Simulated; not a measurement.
# V_P (+3) in a 54-atom cell of BP (F-43m), part 2 of 2

One charge state (+3) of a vacancy in BP (F-43m), run in a cell of 54 host atoms with 1 P taken out.

Plane-wave PAW DFT, r2SCAN; relaxation and single points of a defect supercell at fixed charge in a uniform background.

So far: Set-up; Relaxing the atoms, r2SCAN.

**2. Relaxing the atoms, r2SCAN (continued)**

Level of this step: plane-wave PAW DFT, r2SCAN; relaxation of all atoms of a defect supercell at fixed charge in a uniform background; PAW set soft_1.

Step by step:

```csv
step,energy less that of the first step (eV),largest force component (eV/Å)
1,0.0000,1.6741
2,-1.9894,1.0560
3,-2.7906,0.2661
4,-2.8181,0.1275
5,-2.8269,0.0191
6,-2.8269,0.0192
```

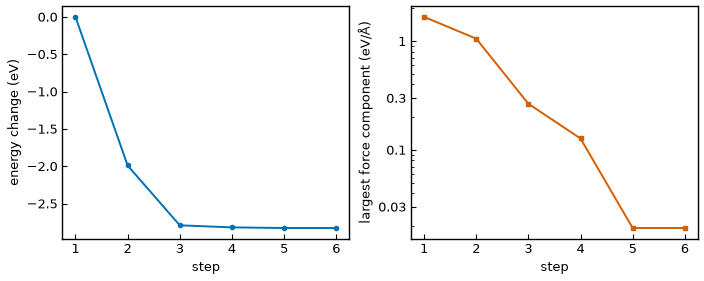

Energy and largest force along the relaxation.

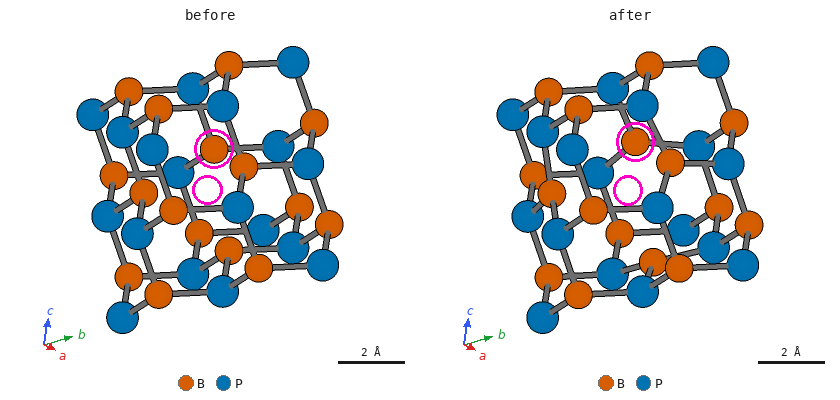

Before and after: the atoms that start within 5 Å of the centre. B16, which moves most, is ringed if it is among them. A ring with no atom in it marks the empty centre.

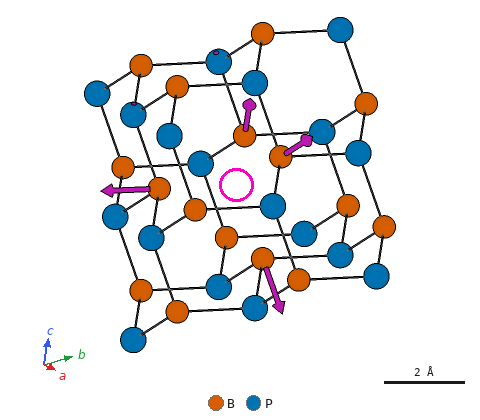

Displacements in the relaxation from the typed sites near the centre, exaggerated, the mean shift taken out; the longest in the cell stands for 0.38 Å. A ring marks the centre wherever it is empty.

The atoms that moved most (Å, from the sites as typed, ahead of the random displacement, the mean shift of all atoms taken out):

| atom | dx | dy | dz | length |
| --- | --- | --- | --- | --- |
| B16 | 0.223 | -0.220 | -0.222 | 0.383 |
| B28 | -0.220 | 0.222 | -0.222 | 0.383 |
| B32 | -0.220 | -0.222 | 0.222 | 0.383 |
| B34 | 0.211 | 0.210 | 0.211 | 0.365 |
| P6 | 0.019 | 0.012 | -0.007 | 0.023 |
| P47 | 0.012 | 0.019 | -0.007 | 0.023 |
| P13 | 0.019 | -0.006 | 0.012 | 0.023 |
| B18 | -0.022 | -0.003 | -0.002 | 0.022 |

The largest force component ends at 0.0192 eV/Å, within the tolerance of 0.02 eV/Å. The energy fell by 2.83 eV, counted from the randomly displaced start.

Neighbours of the ideal centre at the end:

```csv
atom,distance (Å)
B34,2.394
B16,2.399
B32,2.400
B28,2.414
P8,3.302
P45,3.303
P51,3.307
P13,3.308
P4,3.313
P15,3.313
P25,3.317
P47,3.317
P27,3.322
P11,3.323
P21,3.325
P6,3.326
```

**3. Single point**

This run also reports how far each state near the gap is spread, and the spin density at the nuclei.

qp3_M2.point/input.yaml reads:

```yaml
crystal:
  checkpoint: "../qp3_M2.relax.run"
  host: checkpoint
total_charge: 3
basis:
  ecutwfc: 500
  xc_grid: 2
hamiltonian:
  xc: r2scan
  pseudopotentials: { kind: paw, paw: { folder: soft_1 } }
kpoints:
  mp_grid: { grid: [2, 2, 2], shift: [0.5, 0.5, 0.5] }
magnetization:
  spin_polarized: true
  initial_magnetization: 2
  spin_locking: { lock_magnetization: hard }
scf:
  occupations: { method: fixed }
  max_iter: 80
output:
  forces: true
  eigenvalues: true
  charged_corrections:
    epsilon: 9.31
    static_epsilon: 9.42
    defect_position: [0.25, 0.583333, 0.583333]
  eigenstates: { localisation: true }
  populations: true
  efg: {}
checkpoint:
  read: "../qp3_M2.relax.run"
  write: "../qp3_M2.point.run"
  compress: false
  write_wavefunctions: false
  write_every: 100000
```

Command:

```console
$ dft run input.yaml --threads 4 --pin off --max-ram 7536MiB --backend cpu --events-out ev --progress --plain --runs-dir out
```

Numbers of over 12 decimals in the logs are rounded to 6 here.

Output:

```text
[...]
crystal.checkpoint: the structure is that of <dir>, a `relax` run, at its step 6: its result, under r2scan at a charge of 3 e; 53 atoms read, 0 with a starting moment; crystal.structure_sha256 for this input is
[...]
Crystal: 53 atoms, lattice volume = 688.559 Å³
Basis set: ecut = 500 eV, 17477 PW (Γ), exchange–correlation on 150×150×150 points (8 copies of the dense FFT grid, shifted against one another)
Bands: 158, of which v1, the nominal top of the filled ones, is band 104 counted from 1 (103 counted from 0)
Symmetry: 1 space group operations
[...]
k-points: 4 of 8 (time reversal used)
[...]
Stability of the state it starts from, as read at its close in the collinear treatment: not read, because the mixer in use, unlike msr1, does not test its closes by its own steps (another_mixer); its run was given moments
Starting moments: Σ|m| = 2 μB on 53 of 53 sites; this step starts from the density that it was given
[...]
SCF iter   1: F=—  HF=-24006.673989 eV  |F-HF|=—  |Δ(HF+E_count)|=         —  Δρ=9.28e-7 (↑9.28e-7 ↓9.24e-7)  dr2=2.60e-8  dr2_τ=6.13e-11  dr2_m=4.45e-11  M=2.000 μB ∫|m|=2.159 μB  β_m=1.20  ethr=3.96e-11  ⟨swp⟩=3.0  Hψ=2940  notcnv=0
[...]
SCF iter   2: F=-24006.673989 eV  HF=-24006.673989 eV  |F-HF|=6.81e-9  |Δ(HF+E_count)|=   5.29e-9  Δρ=7.17e-7 (↑7.17e-7 ↓7.17e-7)  dr2=1.52e-8  dr2_τ=3.51e-11  dr2_m=1.20e-11  M=2.000 μB ∫|m|=2.159 μB  ethr=1.25e-11  ⟨swp⟩=2.0  Hψ=2128  notcnv=0
SCF 1 converged in 2 iterations: F = -24006.673989 eV  dr2 = 1.52e-8
[...]
this state was not tested for a lower state beside it, because the mixer in use, unlike msr1, does not test its closes by its own steps (another_mixer; see scf.mixing.algorithm and scf.lower_state_search)
SCF converged after 2 iterations
Magnetization: 2.0000 μB (105.0000 up, 103.0000 down)
Absolute magnetization: 2.1621 μB (∫|ρ↑−ρ↓|, with the PAW one-centre terms)
[...]
Per-site moments (μB) at R_I (Å): [(0.015223, 0.828113), (0.00747533, 0.832385), (0.014360, 0.825495), [... 50 left out ...]
Free energy (F): -24006.673989 eV
[...]
Internal energy: -24006.673989 eV  (E = F + TS)
E sigma→0 (E₀):  -24006.673989 eV
Fermi energy:    7.400268 (↑ 7.493902, ↓ 7.306634) eV
[...]
--- Forces (eV/Å), atoms counted from 1 ---
  atom   1  B      0.00696245     0.00504480    -0.00936503
  atom   2  P      0.00845195     0.00675538     0.01311869
  [... 1 atom left out ...]
  atom   4  P      0.00104194     0.01018255     0.00827883
  [... 3 atoms left out ...]
  atom   8  P     -0.00653591    -0.00535436     0.00216531
  [... 4 atoms left out ...]
  atom  13  P     -0.01039953     0.00065992    -0.00291279
  [... 1 atom left out ...]
  atom  15  P      0.00820927     0.00859894    -0.00153013
  atom  16  B     -0.00647686    -0.01598483     0.00575496
  [... 11 atoms left out ...]
  atom  28  B     -0.01128240    -0.00551584     0.00130343
  [... 3 atoms left out ...]
  atom  32  B     -0.01114167     0.01026979     0.00391440
  [... 1 atom left out ...]
  atom  34  B     -0.00490274     0.00626975    -0.00475647
  [... 10 atoms left out ...]
  atom  45  P     -0.00197777    -0.00236153     0.00217219
  [... 5 atoms left out ...]
  atom  51  P     -0.00815719     0.01276796    -0.00946824
  [... 2 atoms left out ...]
  max |Σ_I F_I| component: 5.47e-3 eV/Å
--- PAW observables at the nuclei: V_zz in 10²¹ V/m², potentials from the cell's mean, atoms counted from 1 ---
  [... 6 lines on atoms farther from the defect left out ...]
  atom   4  P  V_zz =    +0.835141   η = 0.3342   by run symmetry: allowed
            electrostatic potential = -1493.162025 V   contact ρ = 16084.770841 e/Å³   contact ρ_s (e/Å³): all electrons -0.036669, valence -0.030943
  [... 6 lines on atoms farther from the defect left out ...]
  atom   8  P  V_zz =    +0.983757   η = 0.4475   by run symmetry: allowed
[...]
atom  13  P  V_zz =    +1.144016   η = 0.7293   by run symmetry: allowed
[...]
atom  15  P  V_zz =    +0.787935   η = 0.3874   by run symmetry: allowed
[...]
atom  16  B  V_zz =    +3.105778   η = 0.0239   by run symmetry: allowed
[...]
atom  28  B  V_zz =    +3.108527   η = 0.0217   by run symmetry: allowed
[...]
atom  32  B  V_zz =    +3.115241   η = 0.0169   by run symmetry: allowed
[...]
atom  34  B  V_zz =    +2.819538   η = 0.0183   by run symmetry: allowed
[...]
atom  45  P  V_zz =    +0.776450   η = 0.2676   by run symmetry: allowed
[...]
atom  51  P  V_zz =    +1.031239   η = 0.9276   by run symmetry: allowed
[...]
--- Charged-cell corrections in eV (Makov–Payne, q = +3.000 e, ε = 9.310 of the electrons, 9.420 with the ions) ---
[...]
E_corr1          = +2.276533  (monopole, q²α_M/2εL)
  F Makov-Payne    = n/a  (the rows are of the electrons' constant alone; dft place-levels tells what screens the charge)
[...]
--- Band table (eV; the first three rows and the last of 8) ---
[...]
[... further k-points left out ...]
--- Löwdin populations: 53 sites ---
  site symbol       q [e]    m [muB]
     0      B      3.5241     0.0231
     1      P      4.3298     0.0107
  [... 1 atom left out ...]
     3      P      4.3138    -0.0013
  [... 3 atoms left out ...]
     7      P      4.3136    -0.0023
  [... 4 atoms left out ...]
    12      P      4.3128    -0.0025
  [... 1 atom left out ...]
    14      P      4.3106    -0.0056
    15      B      3.2937     0.2449
  [... 11 atoms left out ...]
    27      B      3.2935     0.2463
  [... 3 atoms left out ...]
    31      B      3.2936     0.2498
  [... 1 atom left out ...]
    33      B      3.3234     0.3197
  [... 10 atoms left out ...]
    44      P      4.3139    -0.0010
  [... 5 atoms left out ...]
    50      P      4.3125    -0.0005
  [... 2 atoms left out ...]
  spilling = 0.008113 (of n_electrons = 208.000000)
```

Run time: 57 s. Hardware: 4 threads of Arm Neoverse V1, shared host; peak memory 3.1 GiB.

From eigenstates.tsv, first k-point; energies on the run's zero. The participation number counts the atoms that a state is spread over, of 53; bands count from 0.

```csv
spin,band,energy (eV),occupation,participation,largest share on,share
down,97,6.204,1.00,35.6,P39,0.06
down,98,6.335,1.00,44.5,B18,0.03
down,99,6.526,1.00,47.9,B26,0.03
down,100,6.536,1.00,44.8,B9,0.04
down,101,6.570,1.00,47.9,B10,0.04
down,102,7.307,1.00,45.4,B9,0.03
down,103,7.370,0.00,45.0,B9,0.04
down,104,7.540,0.00,11.1,B16,0.15
down,105,9.361,0.00,9.7,B34,0.29
down,106,9.570,0.00,22.5,B16,0.14
down,107,9.575,0.00,23.2,B32,0.16
up,99,6.465,1.00,47.2,B26,0.03
up,100,6.483,1.00,47.3,B10,0.03
up,101,6.489,1.00,44.3,B9,0.04
up,102,6.867,1.00,10.6,B16,0.15
up,103,7.213,1.00,44.4,B9,0.04
up,104,7.240,1.00,44.2,B9,0.04
up,105,8.726,0.00,6.4,B34,0.37
up,106,9.137,0.00,8.9,B16,0.27
up,107,9.139,0.00,8.9,B32,0.29
up,108,9.770,0.00,49.5,B32,0.04
up,109,9.775,0.00,49.6,B16,0.03
```

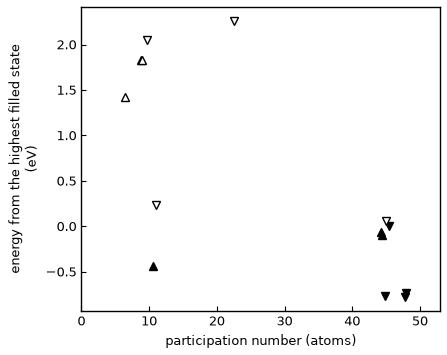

States next to the filling edge at the first k-point: energy against spread. Filled marks are occupied, open marks empty; triangles up and down are the spins.

Under r2SCAN at the first k-point of a 2×2×2 shifted mesh, the highest filled state is spin down, spread over 45 of 53 atoms, and the lowest empty one, 0.06 eV above it, is spin down, spread over 45 of 53 atoms.

Löwdin populations of the atoms near the centre, and their excess over far atoms of the same element, which can also hold differences between inequivalent host sites (the log counts sites from 0):

| atom | distance from the centre (Å) | electrons | excess |
| --- | --- | --- | --- |
| B34 | 2.39 | 3.323 | -0.186 |
| B16 | 2.40 | 3.294 | -0.215 |
| B32 | 2.40 | 3.294 | -0.216 |
| B28 | 2.41 | 3.293 | -0.216 |
| P8 | 3.30 | 4.314 | -0.009 |
| P45 | 3.30 | 4.314 | -0.009 |
| P51 | 3.31 | 4.313 | -0.010 |
| P13 | 3.31 | 4.313 | -0.010 |

The largest moments in the atoms' spheres: B34 0.11, B32 0.09, B28 0.09, B16 0.09, B9 0.02, B10 0.02 μB.

Contact couplings A = (2/3) μ0 ge μB gN μN ρs / (2S h), for each element's most abundant magnetic isotope:

| atom | isotope | distance from the centre (Å) | contact spin density (e/Å³) | A (MHz) |
| --- | --- | --- | --- | --- |
| B34 | 11B | 2.39 | 0.274 | 29.1 |
| B32 | 11B | 2.40 | 0.249 | 26.4 |
| B28 | 11B | 2.41 | 0.243 | 25.8 |
| B16 | 11B | 2.40 | 0.241 | 25.6 |
| B52 | 11B | 5.09 | 0.141 | 15.0 |
| B22 | 11B | 5.09 | 0.140 | 14.9 |
| B30 | 11B | 5.09 | 0.140 | 14.9 |
| B40 | 11B | 5.09 | 0.117 | 12.4 |
| B48 | 11B | 5.09 | 0.117 | 12.4 |
| B18 | 11B | 5.09 | 0.117 | 12.4 |

From the caveats of place-levels on the r2SCAN run of this state at a 2×2×2 shifted mesh, each cut to its opening words:

- charge +3 (2 μB): it parts from the run at its places by a charge that spreads by about 1.8 Å along one vector (1.4 Å or more is wide), by its potential at epsilon 9.31, taken [...]
- charge +3 (2 μB): its alignment with the host at atomic sites is doubtful: the mean over the far sites moves by -0.1387 eV from their farther parts to their nearer, more than [...]
- charge +3 (2 μB): its moments are held at its close (magnetization.spin_locking), by a field of 0.220 eV a Bohr magneton, and its energy and levels are of the state that this [...]
- charge +3 (2 μB): filled levels lie above empty ones at the fixed electron count
- charge +3 (2 μB): flagged: stability check not made

**4. Results**

| Item | Value |
| --- | --- |
| charge | +3 |
| total moment | 2.00 μB, locked in the input |
| energy over the lowest state of this charge, uncorrected | 0.43 eV |
| energy gained in the first finished relaxation of this state as set up | 2.83 eV, from the randomly displaced start |
| largest displacement from the ideal sites | 0.38 Å |
| atoms nearest to the centre | B 2.39, B 2.40, B 2.40, B 2.41, P 3.30, P 3.30, P 3.31, P 3.31, P 3.31, P 3.31, P 3.32, P 3.32, P 3.32, P 3.32 Å |
| highest filled state at the first k-point | spin down, spread over 45 of 53 atoms |
| lowest empty state at the first k-point | 0.06 eV above it, spin down, spread over 45 of 53 atoms |

In words: At charge +3 the cell relaxes by 2.83 eV from its start (a figure that depends in part on that start) in its first finished relaxation; after the last one (r2SCAN) atoms stand up to 0.38 Å from the ideal sites; at the first k-point the highest filled state is spread over 45 of 53 atoms and the lowest empty one lies 0.06 eV above it. place-levels (r2SCAN) holds charge +3 at 0 μB (lowest) and 2 μB (0.30 eV over the lowest), and puts (+3/+2) at 0.00 eV (with band filling) (no change of the lowest state) above the valence top, with a gap of 1.53 eV. Another run of this charge, with another spin or start, lies 0.43 eV lower under r2SCAN at a 2×2×2 shifted mesh, so this is not the ground state. The energy fell by 2.827 eV from the randomly displaced start; against the sites as typed, B16 ends farthest off, by 0.38 Å, once the mean shift is taken out. Under r2SCAN the spin or a carrier reads as spread out; as far as it is, those hyperfine couplings shrink as the cell grows and aren't those of a centre alone. Keep in mind: r2SCAN makes the gap too small and tends to spread out bound carriers.

[Logs are printed without paths, hosts, clocks, repeated set-up lines and the standing remarks that a program may print on its own settings, such as how far it seeks lower states.]

[Hosts, paths, dates, database ids (printed as entryN), source tags and the programs' standing remarks are cut or masked in the printed files.]

[A defect's name tells the site on which it was built; relaxed atoms can leave that site.]

[For some hosts the program warned that the k-mesh of the response run may be too coarse for force constants and the static dielectric constant; such warnings are not shown here.]
